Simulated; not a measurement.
# SnO2 (P4_2/mnm): S_O, q = +1, part 2 of 2

How does the lattice of SnO2 (P4_2/mnm) respond to S_O at charge +1, and which states lie at the filling edge? The model is a cell of 72 host atoms with 1 O taken out and 1 S put in.

Plane-wave PAW DFT, r2SCAN; relaxation and single points of a defect supercell at fixed charge in a uniform background.

So far: The starting structure; Relaxing the atoms, r2SCAN.

## 2. Relaxing the atoms, r2SCAN (continued)

Level of this step: plane-wave PAW DFT, r2SCAN; relaxation of all atoms of a defect supercell at fixed charge in a uniform background; PAW set soft_1.

Step by step:

```
step  energy less that of the first step (eV)  largest force component (eV/Å)
   1                                   0.0000                          7.7042
   2                                  -3.8372                          1.7451
   3                                  -5.0259                          0.3581
   4                                  -5.0601                          0.1259
   5                                  -5.0637                          0.0147
   6                                  -5.0637                          0.0145
```

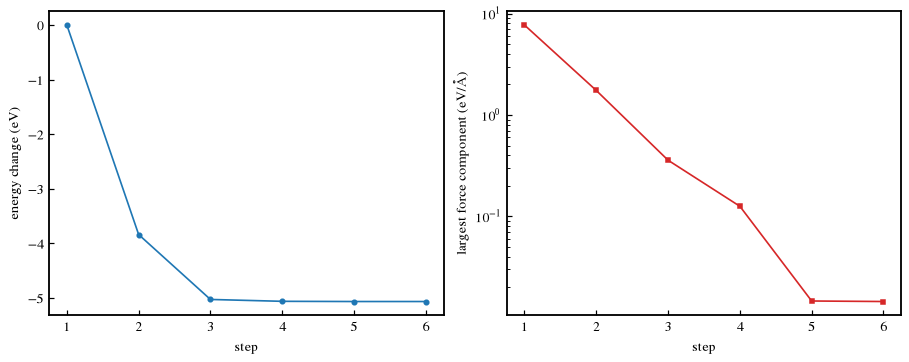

Energy and largest force along the relaxation.

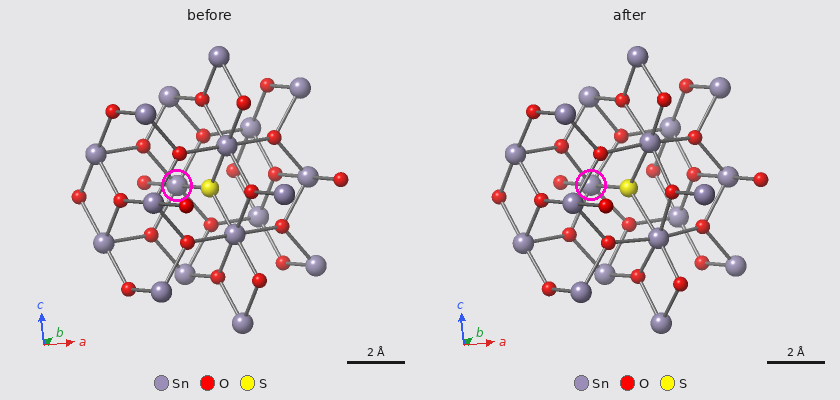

Before and after: the atoms that start within 5 Å of the centre. Sn25, which moves most, is ringed if it is among them.

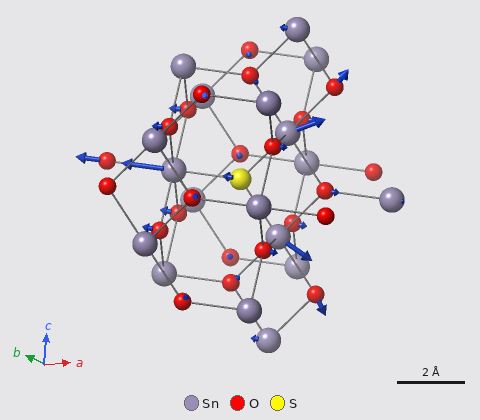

Displacements in the relaxation from the typed sites near the centre, exaggerated, the mean shift taken out; the longest in the cell stands for 0.37 Å.

The atoms that moved most (Å, from the sites as typed, ahead of the random displacement, the mean shift of all atoms taken out):

```
atom      dx      dy      dz  length
Sn25  -0.262   0.258   0.000   0.367
Sn68   0.169  -0.168   0.125   0.269
Sn62   0.165  -0.171  -0.125   0.269
 O27  -0.153   0.151   0.000   0.215
 O51   0.050  -0.053   0.121   0.141
 O39   0.050  -0.053  -0.121   0.141
 O36  -0.075   0.074  -0.006   0.106
 Sn8  -0.068   0.067  -0.041   0.104
```

The largest force component ends at 0.0145 eV/Å, within the tolerance of 0.02 eV/Å. The energy fell by 5.06 eV, counted from the randomly displaced start.

Neighbours of S28 at the end:

```
atom  distance (Å)
Sn25         2.333
Sn62         2.378
Sn68         2.378
 O45         2.771
 O30         2.908
 O36         2.911
 O35         2.923
 O29         2.925
 O65         2.972
 O71         2.977
```

## 3. Single point

Defect states can disperse in a cell of this size, so the energy is taken again at a 2×2×2 shifted mesh, on the relaxed structure. This run also reports how far each state near the gap is spread, and the spin density at the nuclei.

The sampling is now a 2×2×2 shifted mesh.

qp1_M1.point/input.yaml

```yaml
crystal:
  checkpoint: "../qp1_M1.relax.run"
  host: checkpoint
total_charge: 1
basis:
  ecutwfc: 500
  xc_grid: 2
hamiltonian:
  xc: r2scan
  pseudopotentials: { kind: paw, paw: { folder: soft_1 } }
kpoints:
  mp_grid: { grid: [2, 2, 2], shift: [0.5, 0.5, 0.5] }
magnetization:
  spin_polarized: true
  initial_magnetization: 1
  spin_locking: { lock_magnetization: hard }
scf:
  occupations: { method: fermi_dirac, width: 0.01 }
  max_iter: 80
output:
  forces: true
  eigenvalues: true
  charged_corrections:
    epsilon: [4.6, 4.6, 4.91]
    static_epsilon: [13.48, 13.48, 10.42]
    defect_position: [0.402971, 0.597029, 0.5]
  eigenstates: { localisation: true }
  populations: true
  efg: {}
checkpoint:
  read: "../qp1_M1.relax.run"
  write: "../qp1_M1.point.run"
  compress: false
  write_wavefunctions: false
  write_every: 100000
```

On the command line:

```bash
$ dft run input.yaml --threads 4 --pin off --max-ram 15073MiB --backend cpu --events-out ev --progress --plain --runs-dir out
```

Numbers of over 12 decimals in the logs are rounded to 6 here.

The program printed:

```text
[...]
crystal.checkpoint: the structure is that of <dir>, a `relax` run, at its step 6: its result, under r2scan at a charge of 1 e; 72 atoms read, 0 with a starting moment; crystal.structure_sha256 for this input is
Sn: output.efg is read without spin–orbit coupling, which moves field gradients at and beside such atoms by some per cent and up to a factor of two; PAW files take it under magnetization.noncollinear and magnetization.spin_orbit
[...]
Crystal: 72 atoms, lattice volume = 869.415 Å³
Basis set: ecut = 500 eV, 22119 PW (Γ), exchange–correlation on 144×144×144 points (8 copies of the dense FFT grid, shifted against one another)
Bands: 384, of which v1, the nominal top of the filled ones, is band 312 counted from 1 (311 counted from 0)
Symmetry: 1 space group operations
[...]
k-points: 4 of 8 (time reversal used)
[...]
Stability of the state it starts from, as read at its close in the collinear treatment: not read, because the mixer in use, unlike msr1, does not test its closes by its own steps (another_mixer); its run was given moments
Starting moments: Σ|m| = 1 μB on 72 of 72 sites; this step starts from the density that it was given
[...]
SCF iter   8: F=-172575.724507 eV  HF=-172575.724507 eV  |F-HF|=2.56e-9  |Δ(HF+E_count)|=   4.19e-8  Δρ=7.01e-7 (↑7.01e-7 ↓6.83e-7)  dr2=1.08e-8  dr2_τ=1.33e-10  dr2_m=1.44e-10  M=1.000 μB ∫|m|=1.165 μB  ethr=1.61e-11  ⟨swp⟩=8.2  Hψ=10949  notcnv=0
SCF 1 converged in 8 iterations: F = -172575.724507 eV  dr2 = 1.08e-8
[...]
this state was not tested for a lower state beside it, because the mixer in use, unlike msr1, does not test its closes by its own steps (another_mixer; see scf.mixing.algorithm and scf.lower_state_search)
SCF converged after 8 iterations
Magnetization: 1.0000 μB (312.0000 up, 311.0000 down)
Absolute magnetization: 1.1660 μB (∫|ρ↑−ρ↓|, with the PAW one-centre terms)
[...]
Per-site moments (μB) at R_I (Å): [(0.00020797, 0.848242), (-6.123585713806404e-5, 0.842561), (0.000292721, 0.848958), [... 69 left out ...]
Free energy (F): -172575.724507 eV
[...]
Internal energy: -172575.724507 eV  (E = F + TS)
E sigma→0 (E₀):  -172575.724507 eV
Fermi energy:    9.328905 (↑ 10.465908, ↓ 9.312851) eV
[...]
--- Forces (eV/Å), atoms counted from 1 ---
  atom   1  Sn     0.00916421    -0.00325187    -0.00938552
  atom   2  Sn     0.00233664     0.00114797     0.00071550
  [... 9 atoms left out ...]
  atom  12  O     -0.00646300     0.00276370     0.01121732
  [... 5 atoms left out ...]
  atom  18  O     -0.01066950    -0.01050634     0.00108234
  [... 6 atoms left out ...]
  atom  25  Sn     0.00574108     0.00284235    -0.00265177
  [... 2 atoms left out ...]
  atom  28  S      0.00447372    -0.01359093     0.00292271
  atom  29  O     -0.00723496    -0.00440163    -0.00157198
  [... 15 atoms left out ...]
  atom  45  O      0.00751808    -0.00094256     0.00213711
  [... 16 atoms left out ...]
  atom  62  Sn     0.01647544     0.01648932    -0.00331168
  [... 2 atoms left out ...]
  atom  65  O      0.01312146     0.00424153     0.00031248
  [... 2 atoms left out ...]
  atom  68  Sn    -0.01829398    -0.00869552    -0.00459594
  [... 2 atoms left out ...]
  atom  71  O      0.00454304     0.00469909    -0.00665910
  [... 1 atom left out ...]
  max |Σ_I F_I| component: 4.27e-3 eV/Å
--- PAW observables at the nuclei: V_zz in 10²¹ V/m², potentials from the cell's mean, atoms counted from 1 ---
  [... 22 lines on atoms farther from the defect left out ...]
  atom  12  O  V_zz =    -9.821990   η = 0.1787   by run symmetry: allowed
            electrostatic potential = -627.081082 V   contact ρ = 2155.724330 e/Å³   contact ρ_s (e/Å³): all electrons +0.064467, valence +0.125886
  [... 10 lines on atoms farther from the defect left out ...]
  atom  18  O  V_zz =    -9.805370   η = 0.1801   by run symmetry: allowed
[...]
atom  25  Sn V_zz =   -11.276470   η = 0.8427   by run symmetry: allowed
[...]
atom  28  S  V_zz =   +15.667831   η = 0.1954   by run symmetry: allowed
[...]
atom  29  O  V_zz =    -9.411444   η = 0.0741   by run symmetry: allowed
[...]
atom  45  O  V_zz =   -10.331417   η = 0.2466   by run symmetry: allowed
[...]
atom  62  Sn V_zz =    -9.549368   η = 0.6518   by run symmetry: allowed
[...]
atom  65  O  V_zz =    -9.746459   η = 0.1741   by run symmetry: allowed
[...]
atom  68  Sn V_zz =    -9.555074   η = 0.6571   by run symmetry: allowed
[...]
atom  71  O  V_zz =    -9.768625   η = 0.1740   by run symmetry: allowed
[...]
F Makov-Payne    = n/a  (the rows are of the electrons' constant alone; dft place-levels tells what screens the charge)
[...]
--- Band table (eV; the first three rows and the last of 8) ---
[...]
[... further k-points left out ...]
--- Löwdin populations: 72 sites ---
  site symbol       q [e]    m [muB]
     0     Sn     12.1362    -0.0005
     1     Sn     12.1233    -0.0003
  [... 9 atoms left out ...]
    11      O      6.8542     0.0346
  [... 5 atoms left out ...]
    17      O      6.8535     0.0366
  [... 6 atoms left out ...]
    24     Sn     12.2357    -0.0122
  [... 2 atoms left out ...]
    27      S      6.0067     0.7185
    28      O      6.8505     0.0354
  [... 15 atoms left out ...]
    44      O      6.8521     0.0052
  [... 16 atoms left out ...]
    61     Sn     12.2468    -0.0116
  [... 2 atoms left out ...]
    64      O      6.8530     0.0392
  [... 2 atoms left out ...]
    67     Sn     12.2467    -0.0116
  [... 2 atoms left out ...]
    70      O      6.8537     0.0369
  [... 1 atom left out ...]
  spilling = 0.005059 (of n_electrons = 623.000000)
```

Elapsed: 5.2 min, on 4 threads of Arm Neoverse V2, shared host; peak memory 8 GiB.

In the SCF lines HF is the Harris–Foulkes energy and dr2 the Hartree energy of the density residual, in eV; the loop may stop once dr2 is under the threshold and the program's other checks hold. Hψ counts applications of the Hamiltonian.

Under r2SCAN at a 2×2×2 shifted mesh the largest force component on this structure is 0.02 eV/Å.

States next to the filling edge at the first k-point, on the run's own zero (eigenstates.tsv). The participation number counts the atoms that a state is spread over, of 72; bands count from 0.

```
spin  band  energy (eV)  occupation  participation  largest share on  share
down   305        8.543        1.00           32.3               O21   0.06
down   306        8.579        1.00           35.7               O41   0.05
down   307        8.598        1.00           32.0               O15   0.06
down   308        8.676        1.00           24.0               S28   0.13
down   309        8.727        1.00           19.9               S28   0.12
down   310        8.903        1.00           41.8               O16   0.04
down   311        9.722        0.00            2.8               S28   0.59
down   312       12.024        0.00           69.1              Sn25   0.02
down   313       13.534        0.00           58.8              Sn62   0.04
down   314       13.586        0.00           60.4              Sn26   0.03
down   315       13.736        0.00           68.9              Sn31   0.02
  up   306        8.520        1.00           31.0               S28   0.08
  up   307        8.557        1.00           25.1               S28   0.08
  up   308        8.592        1.00           33.4               O57   0.07
  up   309        8.627        1.00           24.7               O36   0.08
  up   310        8.650        1.00           24.7                O4   0.09
  up   311        8.934        1.00           43.6               O16   0.04
  up   312       11.995        0.00           68.9              Sn25   0.02
  up   313       13.499        0.00           56.2              Sn62   0.04
  up   314       13.574        0.00           59.4              Sn26   0.03
  up   315       13.714        0.00           68.0              Sn31   0.02
  up   316       14.182        0.00           57.4              Sn25   0.04
```

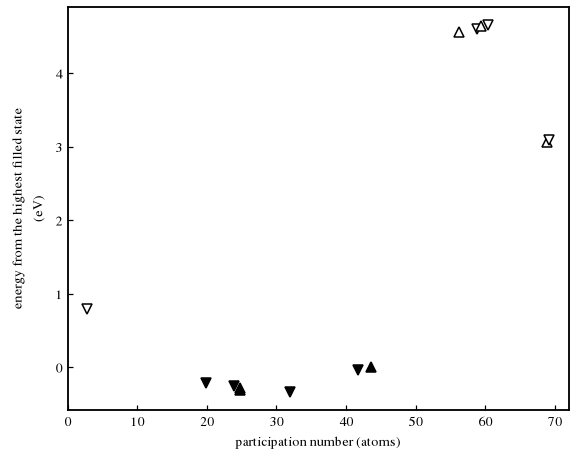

States next to the filling edge at the first k-point: energy against spread. Filled marks are occupied, open marks empty; triangles up and down are the spins.

Under r2SCAN at the first k-point of a 2×2×2 shifted mesh, the highest filled state is spin up, spread over 44 of 72 atoms, and the lowest empty one, 0.79 eV above it, is spin down, spread over 3 of 72 atoms.

Löwdin populations of the atoms near the centre, and their excess over far atoms of the same element, which can also hold differences between inequivalent host sites (the log counts sites from 0):

```
atom  distance from the centre (Å)  electrons  excess
 S28                          0.10      6.007       -
Sn62                          2.31     12.247   0.119
Sn68                          2.31     12.247   0.119
Sn25                          2.43     12.236   0.108
 O45                          2.67      6.852  -0.007
 O65                          2.94      6.853  -0.007
 O18                          2.94      6.854  -0.006
 O12                          2.95      6.854  -0.005
```

The largest moments in the atoms' spheres: S28 0.46, O65 0.04, O71 0.04, O18 0.04, O35 0.03, O12 0.03 μB.

Isotropic hyperfine couplings from the contact spin densities (Fermi contact term with core polarisation, no dipolar part), the largest:

```
atom  isotope  distance from the centre (Å)  contact spin density (e/Å³)  A (MHz)
Sn62    119Sn                          2.31                       -0.531    132.0
Sn68    119Sn                          2.31                       -0.531    131.8
Sn25    119Sn                          2.43                       -0.466    115.7
 S28      33S                          0.10                         1.23     62.6
Sn19    119Sn                          3.79                       -0.104     25.8
Sn31    119Sn                          3.80                       -0.104     25.7
Sn44    119Sn                          4.26                      -0.0765     19.0
Sn32    119Sn                          4.27                      -0.0763     18.9
Sn50    119Sn                          4.26                      -0.0752     18.7
Sn26    119Sn                          4.27                      -0.0752     18.7
```

From the caveats of place-levels on the r2SCAN run of this state at a 2×2×2 shifted mesh, each cut to its opening words:

- charge +1 (1 μB): its displacements don't fall off away from the defect: farther atoms stand 0.06 Å off the host's places
- charge +1 (1 μB): flagged: stability check not made

## 4. Outcome

```
charge                                                                 : +1
total moment                                                           : 1.00 μB, locked in the input
energy gained in the first finished relaxation of this state as set up : 5.06 eV, from the randomly displaced start
largest displacement from the ideal sites                              : 0.37 Å
neighbours of S28                                                      : Sn 2.33, Sn 2.38, Sn 2.38, O 2.77, O 2.91, O 2.91, O 2.92, O 2.93 Å
correction by place-levels, image charge and alignment (r2SCAN)        : 0.32 eV
move of S28 off its site                                               : 0.10 Å
highest filled state at the first k-point                              : spin up, spread over 44 of 72 atoms
lowest empty state at the first k-point                                : 0.79 eV above it, spin down, spread over 3 of 72 atoms
largest moment in an atom's sphere                                     : 0.46 μB on S28
largest contact hyperfine coupling                                     : 132 MHz (119Sn, Sn62)
```

What this shows: At charge +1 the cell relaxes by 5.06 eV from its start (a figure that depends in part on that start) in its first finished relaxation; after the last one (r2SCAN) atoms stand up to 0.37 Å from the ideal sites; at the first k-point the highest filled state is spread over 44 of 72 atoms and the lowest empty one lies 0.79 eV above it. place-levels (r2SCAN) holds charge +1 at 1 μB, and puts (+1/0) at 0.28 eV above the valence top, with a gap of 1.80 eV. The energy fell by 5.064 eV from the randomly displaced start; against the sites as typed, Sn25 ends farthest off, by 0.37 Å, once the mean shift is taken out. Against a neutral run at the same places, place-levels reads the difference in charge as narrow (0.79 Å where it is widest against the cell, wide from 1.65 Å); the carrier so read can be that of either run. Keep in mind: r2SCAN makes the gap too small and tends to spread out bound carriers; spin–orbit coupling, which can matter with heavy atoms, is left out.

[Logs are printed without paths, hosts, clocks, repeated set-up lines and the standing remarks that a program may print on its own settings, such as how far it seeks lower states.]

[Hosts, paths, dates, database ids (printed as entryN), source tags and the programs' standing remarks are cut or masked in the printed files.]

[A defect's name tells the site on which it was built; relaxed atoms can leave that site.]

[For some hosts the program warned that the k-mesh of the response run may be too coarse for force constants and the static dielectric constant; such warnings are not shown here.]
